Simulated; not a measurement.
**The series with 37 electrons, Rb to Bk⁶⁰⁺**

Aim: how levels and radii change as the nucleus grows at a fixed number of electrons, all in [Kr] 5s1.

Method: Dirac Kohn-Sham, PBE, spin-unpolarised, spherical densities, point nucleus. Code: a radial shooting solver on a logarithmic mesh, Libxc functionals.

## Step 1: The system

- electrons: 37
- ions: Rb, Zr³⁺, Tc⁶⁺, Pd⁹⁺, In¹²⁺, Te¹⁵⁺, Cs¹⁸⁺, Ce²¹⁺, Pm²⁴⁺, Gd²⁷⁺, Ho³⁰⁺, Yb³³⁺, Ta³⁶⁺, Os³⁹⁺, Au⁴²⁺, Pb⁴⁵⁺, At⁴⁸⁺, Ra⁵¹⁺, Pa⁵⁴⁺, Pu⁵⁷⁺, Bk⁶⁰⁺
- configuration: [Kr] 5s1

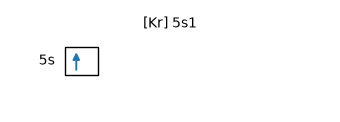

Outer shells as boxes.

## Step 2: Rb

Input:

```text
Z 37
configuration [Kr] 5s1
relativity Dirac
functional pbe,pbe
spin unpolarised
j_filling energy
nucleus point
c 137.035999084
```

## Step 3: Zr³⁺

Changes since step 2:

```diff
@@ -1,3 +1,3 @@
-Z 37
-configuration [Kr] 5s1
+Z 40
+configuration [Kr] 5s1 4d0 5p0
 relativity Dirac
```

## Step 4: Tc⁶⁺

Changes since step 3:

```diff
@@ -1,2 +1,2 @@
-Z 40
+Z 43
 configuration [Kr] 5s1 4d0 5p0
```

## Step 5: Pd⁹⁺

Changes since step 4:

```diff
@@ -1,2 +1,2 @@
-Z 43
+Z 46
 configuration [Kr] 5s1 4d0 5p0
```

## Step 6: In¹²⁺

Changes since step 5:

```diff
@@ -1,2 +1,2 @@
-Z 46
+Z 49
 configuration [Kr] 5s1 4d0 5p0
```

## Step 7: Te¹⁵⁺

Changes since step 6:

```diff
@@ -1,2 +1,2 @@
-Z 49
+Z 52
 configuration [Kr] 5s1 4d0 5p0
```

## Step 8: Cs¹⁸⁺

Changes since step 7:

```diff
@@ -1,2 +1,2 @@
-Z 52
+Z 55
 configuration [Kr] 5s1 4d0 5p0
```

## Step 9: Ce²¹⁺

Changes since step 8:

```diff
@@ -1,2 +1,2 @@
-Z 55
+Z 58
 configuration [Kr] 5s1 4d0 5p0
```

## Step 10: Pm²⁴⁺

Changes since step 9:

```diff
@@ -1,2 +1,2 @@
-Z 58
+Z 61
 configuration [Kr] 5s1 4d0 5p0
```

## Step 11: Gd²⁷⁺

Changes since step 10:

```diff
@@ -1,2 +1,2 @@
-Z 61
+Z 64
 configuration [Kr] 5s1 4d0 5p0
```

## Step 12: Ho³⁰⁺

Changes since step 11:

```diff
@@ -1,2 +1,2 @@
-Z 64
+Z 67
 configuration [Kr] 5s1 4d0 5p0
```

## Step 13: Yb³³⁺

Changes since step 12:

```diff
@@ -1,2 +1,2 @@
-Z 67
+Z 70
 configuration [Kr] 5s1 4d0 5p0
```

## Step 14: Ta³⁶⁺

Changes since step 13:

```diff
@@ -1,2 +1,2 @@
-Z 70
+Z 73
 configuration [Kr] 5s1 4d0 5p0
```

## Step 15: Os³⁹⁺

Changes since step 14:

```diff
@@ -1,2 +1,2 @@
-Z 73
+Z 76
 configuration [Kr] 5s1 4d0 5p0
```

## Step 16: Au⁴²⁺

Changes since step 15:

```diff
@@ -1,2 +1,2 @@
-Z 76
+Z 79
 configuration [Kr] 5s1 4d0 5p0
```

## Step 17: Pb⁴⁵⁺

Changes since step 16:

```diff
@@ -1,2 +1,2 @@
-Z 79
+Z 82
 configuration [Kr] 5s1 4d0 5p0
```

## Step 18: At⁴⁸⁺

Changes since step 17:

```diff
@@ -1,2 +1,2 @@
-Z 82
+Z 85
 configuration [Kr] 5s1 4d0 5p0
```

## Step 19: Ra⁵¹⁺

Changes since step 18:

```diff
@@ -1,2 +1,2 @@
-Z 85
+Z 88
 configuration [Kr] 5s1 4d0 5p0
```

## Step 20: Pa⁵⁴⁺

Changes since step 19:

```diff
@@ -1,2 +1,2 @@
-Z 88
+Z 91
 configuration [Kr] 5s1 4d0 5p0
```

## Step 21: Pu⁵⁷⁺

Changes since step 20:

```diff
@@ -1,2 +1,2 @@
-Z 91
+Z 94
 configuration [Kr] 5s1 4d0 5p0
```

## Step 22: Bk⁶⁰⁺

Changes since step 21:

```diff
@@ -1,2 +1,2 @@
-Z 94
+Z 97
 configuration [Kr] 5s1 4d0 5p0
```

**Question.** What will these runs give? Wanted: for each run, ion; E; ε(3d5/2); ε(4s1/2); ε(4p1/2); ε(4p3/2); ε(5s1/2); <r>(5s1/2).

The runs gave:

```
  ion  E (hartree)  ε(3d5/2) (eV)  ε(4s1/2) (eV)  ε(4p1/2) (eV)  ε(4p3/2) (eV)  ε(5s1/2) (eV)  <r>(5s1/2) (bohr)
   Rb  -2981.45270        -103.28        -31.881        -16.556        -15.678         -2.231              5.247
 Zr³⁺  -3597.22144        -205.99        -85.494        -64.152        -62.257        -25.993              2.857
 Tc⁶⁺  -4277.34809        -340.47        -158.96        -131.52        -128.09        -63.274              2.158
 Pd⁹⁺  -5022.48259        -504.18        -250.30        -216.69        -211.09        -112.24              1.769
In¹²⁺  -5833.51812        -696.18        -359.03        -319.15        -310.60        -172.38              1.510
Te¹⁵⁺  -6711.51916        -916.03        -485.03        -438.79        -426.32        -243.50              1.322
Cs¹⁸⁺   -7657.7064        -1163.5        -628.37        -575.66        -558.12        -325.56              1.178
Ce²¹⁺   -8673.4582        -1438.3        -789.25        -729.92        -705.92        -418.59              1.063
Pm²⁴⁺   -9760.3209        -1740.4        -967.91        -901.81        -869.73        -522.71             0.9690
Gd²⁷⁺  -10920.0234        -2069.7        -1164.7        -1091.7        -1049.6        -638.03             0.8901
Ho³⁰⁺  -12154.4976        -2426.1        -1380.0        -1299.8        -1245.5        -764.73             0.8228
Yb³³⁺  -13465.9039        -2809.7        -1614.2        -1526.7        -1457.6        -903.02             0.7646
Ta³⁶⁺  -14856.6618        -3220.3        -1867.9        -1772.8        -1685.8        -1053.1             0.7138
Os³⁹⁺  -16329.4883        -3658.0        -2141.6        -2038.7        -1930.4        -1215.4             0.6688
Au⁴²⁺  -17887.4449        -4122.8        -2436.1        -2325.1        -2191.5        -1390.0             0.6288
Pb⁴⁵⁺  -19533.9951        -4614.6        -2752.0        -2632.6        -2469.0        -1577.5             0.5928
At⁴⁸⁺  -21273.0777        -5133.4        -3090.3        -2962.1        -2763.2        -1778.1             0.5602
Ra⁵¹⁺  -23109.1974        -5679.2        -3451.9        -3314.5        -3074.2        -1992.4             0.5306
Pa⁵⁴⁺  -25047.5422        -6252.0        -3837.9        -3690.9        -3402.2        -2220.9             0.5034
Pu⁵⁷⁺  -27094.1344        -6851.9        -4249.7        -4092.5        -3747.2        -2464.2             0.4784
Bk⁶⁰⁺  -29256.0299        -7478.6        -4688.7        -4520.8        -4109.4        -2723.0             0.4553
```

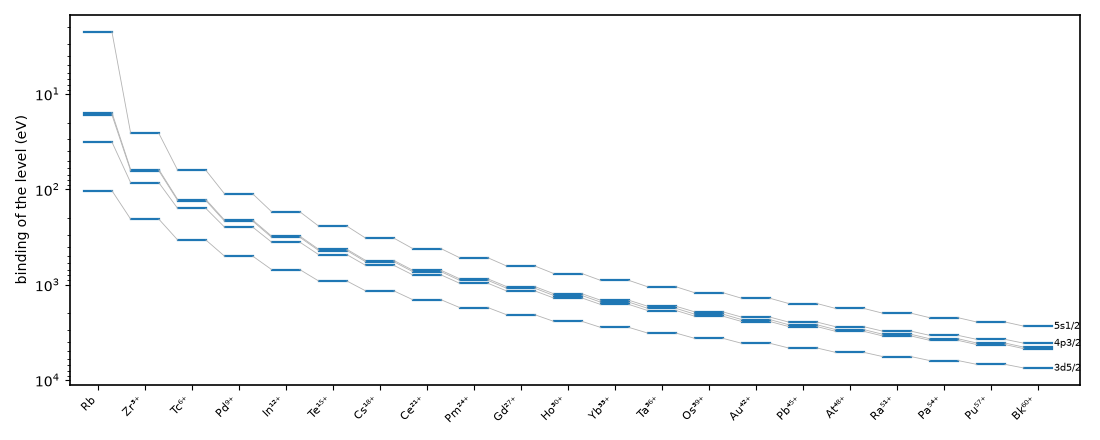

The outer levels along the series, on a logarithmic scale; empty levels red.

From Rb to Bk⁶⁰⁺ the 5s1/2 level deepens by a factor 1220 and shrinks by a factor 11.5. The order of these tabulated levels, which need not hold every outer shell, does not change along the series. The configuration is held, so it need not be the ground state of every ion.

Cost: 21 timed runs behind this needed 0.14 to 0.17 s of wall time each (median 0.15 s), on one thread (processor not recorded).
